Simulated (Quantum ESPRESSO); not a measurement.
# BP (F-43m): functionals and potentials for phonons, part 2 of 2

Wanted: the same phonon run on BP (F-43m) at several levels.

Quantum ESPRESSO 7.5; DFT LDA, scalar-relativistic, plane waves, PseudoDojo norm-conserving pseudopotentials.

So far. Step 11 (Modes with the sum rule, PBE, PseudoDojo NC): With PBE and PseudoDojo NC the highest optical mode lies at 800 cm⁻¹, -2.6 % from the first level, in a cell 4.1 % larger. Step 13 (Modes along a direction of q (0 0 1)): The field moves one mode, from 800 to 804 cm⁻¹; the others stay.

## Step 16: Zone-centre response, PBEsol, PseudoDojo NC (continued)

Born charge (rows field, columns displacement), before the sum rule (e), principal values of the symmetric part by kind of site:

| atom | atoms with these values | low | middle | high | mean |
| --- | --- | --- | --- | --- | --- |
| B1 | 1 | -0.5955 | -0.5955 | -0.5955 | -0.5955 |
| P2 | 1 | 0.5189 | 0.5189 | 0.5189 | 0.5189 |

In full for B1:

```
-0.5955  0.0000  0.0000
 0.0000 -0.5955  0.0000
 0.0000  0.0000 -0.5955
```

The acoustic modes at Γ come out as far as 5.5 cm⁻¹ from zero, where they should vanish, a small numerical error; the Born charges miss their sum rule by 0.077 e, too much: mesh or cutoff is short for the field response.

## Step 17: Zone-centre analysis, PBEsol, PseudoDojo NC

dynmat.in reads:

```
 &input
    fildyn='g.dyn',
    asr='simple',
    fileig='dynmat.eig',
    lperm=.true.,
 /
```

Run with:

```sh
dynmat.x -in dynmat.in > dynmat.out
```

Elapsed: 0.44 s, on 1 thread of Arm Neoverse V1, shared host.

Numbers from this step:

| Quantity | Value |
| --- | --- |
| mean static dielectric constant | 9.734 |

Unit eigenvectors of the mass-weighted matrix after the sum rule; no LO-TO term. The modes at Γ (shares of kinetic energy by element, %):

| mode | frequency (cm⁻¹) | symmetry | B % | P % |
| --- | --- | --- | --- | --- |
| 1 | 0.0 | acoustic | 26 | 74 |
| 2 | 0.0 | acoustic | 26 | 74 |
| 3 | 0.0 | acoustic | 26 | 74 |
| 4 | 811.6 | T2 | 74 | 26 |
| 5 | 811.6 | T2 | 74 | 26 |
| 6 | 811.6 | T2 | 74 | 26 |

With PBEsol and PseudoDojo NC the highest optical mode lies at 812 cm⁻¹, -1.2 % from the first level, in a cell 2.3 % larger.

## Step 18: Check by a frozen phonon, PBEsol, PseudoDojo NC

frozen.in reads:

```
 &control
    calculation='scf',
    prefix='x',
    outdir='./tmp',
    pseudo_dir='./pseudo',
    tprnfor=.true.,
 /
 &system
    ibrav=0,
    nat=2,
    ntyp=2,
    ecutwfc=76.0,
    occupations='fixed',
    nbnd=6,
 /
 &electrons
    conv_thr=1.0d-11,
    mixing_beta=0.7,
    electron_maxstep=100,
 /
ATOMIC_SPECIES
 B      10.8100  B.upf
 P      30.9738  P.upf
CELL_PARAMETERS angstrom
     0.000000000    2.260328701    2.260328701
     2.260328701    0.000000000    2.260328701
     2.260328701    2.260328701    0.000000000
ATOMIC_POSITIONS crystal
 B      0.003899483  -0.003899483   0.002736720
 P      0.248639101   0.251360899   0.249044967
K_POINTS automatic
 8 8 8 0 0 0
```

Run with:

```sh
OMP_NUM_THREADS=1 mpirun -n 4 pw.x -nk 4 -in frozen.in > frozen.out
```

The job ended after 16 s (4 MPI ranks).

Read from the output:

| Quantity | Value |
| --- | --- |
| gap on the k-mesh | 0.9939 eV |
| frequency from the forces | 811.4 cm⁻¹ |
| frequency from linear response | 811.6 cm⁻¹ |

The forces give 811.4 cm⁻¹ against 811.6 cm⁻¹ from linear response after the sum rule.

## Step 19: The LO-TO splitting (0 0 1)

dynmat.in reads:

```
 &input
    fildyn='g.dyn',
    asr='simple',
    fileig='dynmat.eig',
    q(1)=0.0,
    q(2)=0.0,
    q(3)=1.0,
 /
```

Run with:

```sh
dynmat.x -in dynmat.in > dynmat.out
```

Run time: 0.45 s. Hardware: 1 thread.

Numbers from this step:

* highest mode moved by the LO-TO term: 816.9 cm⁻¹

Zone-centre frequencies as printed; negative means imaginary. Modes:

| mode | frequency (cm⁻¹) |
| --- | --- |
| 1 | 0 |
| 2 | 0 |
| 3 | 0 |
| 4 | 811.6 |
| 5 | 811.6 |
| 6 | 816.9 |

The field moves one mode, from 812 to 817 cm⁻¹; the others stay.

## Step 20: All levels side by side

Simple sum rule. Levels:

| functional | potentials | ecutwfc (Ry) | k mesh | volume (Å³/atom) | pressure (GPa) | gap (eV) | optical mode 1 (cm⁻¹) | optical mode 2 (cm⁻¹) | optical mode 3 (cm⁻¹) | mean ε∞ | CPU time (s) |
| --- | --- | --- | --- | --- | --- | --- | --- | --- | --- | --- | --- |
| LDA | PseudoDojo norm-conserving | 76 | 8x8x8 | 11.29 | -0.04 | 1.196 | 821.4 | 821.4 | 821.4 | 9.461 | 127.7 |
| PBE | PseudoDojo norm-conserving | 76 | 8x8x8 | 11.75 | 0 | 1.288 | 800.2 | 800.2 | 800.2 | 9.435 | 143.1 |
| PBEsol | PseudoDojo norm-conserving | 76 | 8x8x8 | 11.55 | 0 | 1.156 | 811.6 | 811.6 | 811.6 | 9.609 | 137.3 |

## Step 21: Outcome

```yaml
space_group_after_relaxation: F-43m
volume_per_atom: 11.3 Å³
gap_on_the_k_mesh: 1.20 eV
highest_optical_zone_centre_mode_no_lo_to_term: 821.4 cm⁻¹
highest_mode_moved_by_the_lo_to_term_probably_not_converged_in_the_k_mesh: 828.6 cm⁻¹
mean_high_frequency_dielectric_constant_probably_not_converged_in_the_k_mesh: 9.46
largest_born_charge_in_size_third_of_the_trace_probably_not_converged_in_the_k_mesh: 0.677 e
mean_static_dielectric_constant_probably_not_converged_in_the_k_mesh: 9.63
imaginary_optical_modes_at_the_zone_centre_first_level_no_q_mesh_in_this_session: none
highest_listed_optical_mode_lda_with_pseudodojo_nc: 821.4 cm⁻¹
highest_listed_optical_mode_pbe_with_pseudodojo_nc: 800.2 cm⁻¹
highest_listed_optical_mode_pbesol_with_pseudodojo_nc: 811.6 cm⁻¹
```

Counted from their means, the levels span 4.0 % in volume and 2.6 % in the highest listed mode. Levels with a larger cell give a softer mode. At the LDA level the optical modes of BP (F-43m) at the zone centre (no LO-TO term) lie at 821 cm⁻¹. Along the directions run, the highest mode that the macroscopic field moves lies at 829 cm⁻¹. Lattice motion raises the mean dielectric constant from 9.461 to 9.626. The Born charges miss their sum rule by 0.073 e, a sign that the k mesh or the cutoff is short for the field response. ε∞, the Born charges and what follows from them are probably not converged in the k mesh. The Lyddane-Sachs-Teller relation holds: (ωLO/ωTO)² is 1.02 and ε₀/ε∞ is 1.02. These are harmonic frequencies at zero temperature: anharmonic shifts and linewidths and thermal expansion are left out.

Computed beside measured:

| quantity | measured | LDA PseudoDojo norm-conserving, Quantum ESPRESSO | PBE PseudoDojo norm-conserving, Quantum ESPRESSO | PBEsol PseudoDojo norm-conserving, Quantum ESPRESSO |
| --- | --- | --- | --- | --- |
| lattice constant a (Å) | 4.5383 | 4.487 (-1.1 %) | 4.547 (+0.2 %) | 4.521 (-0.4 %) |
| Raman mode, TO at Gamma (T2), ambient … (cm⁻¹) | 794 | 821 (+3.5 %) | 800 (+0.8 %) | 812 (+2.2 %) |

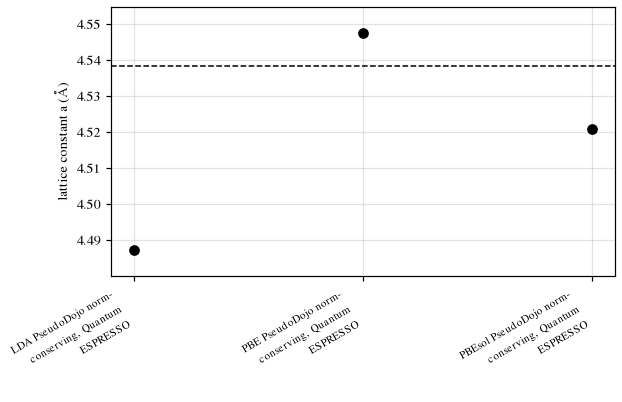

The lattice constant a by level; the dashed line is the measured value.

Measured values from arxiv:1906.04101 (2019) and arxiv:1505.05714 (2015).

Verdict: The lattice constant a is off by -1.1 % at LDA PseudoDojo norm-conserving, Quantum ESPRESSO: fair agreement. Of the levels listed, nearest comes PBE PseudoDojo norm-conserving, Quantum ESPRESSO (+0.2 %). The Raman mode is off by +3.5 % at LDA PseudoDojo norm-conserving, Quantum ESPRESSO: fair agreement. Of the levels listed, nearest comes PBE PseudoDojo norm-conserving, Quantum ESPRESSO (+0.8 %). The grades are ours: good and fair within 0.7 and 1.5 % for the lattice constant a and 3 and 7 % for the Raman mode. Zero-point motion and thermal expansion (measured at up to 300 K) are not in the computed lattice constants and Raman mode. Limits of convergence are named above.

[Host names and launcher messages were left out of these logs when they were recorded.]

[Logs are printed without paths, hosts, clocks, repeated set-up lines and the standing remarks that a program may print on its own settings, such as how far it seeks lower states.]

[Hosts, paths, dates, database ids (printed as entryN), source tags and the programs' standing remarks are cut or masked in the printed files.]
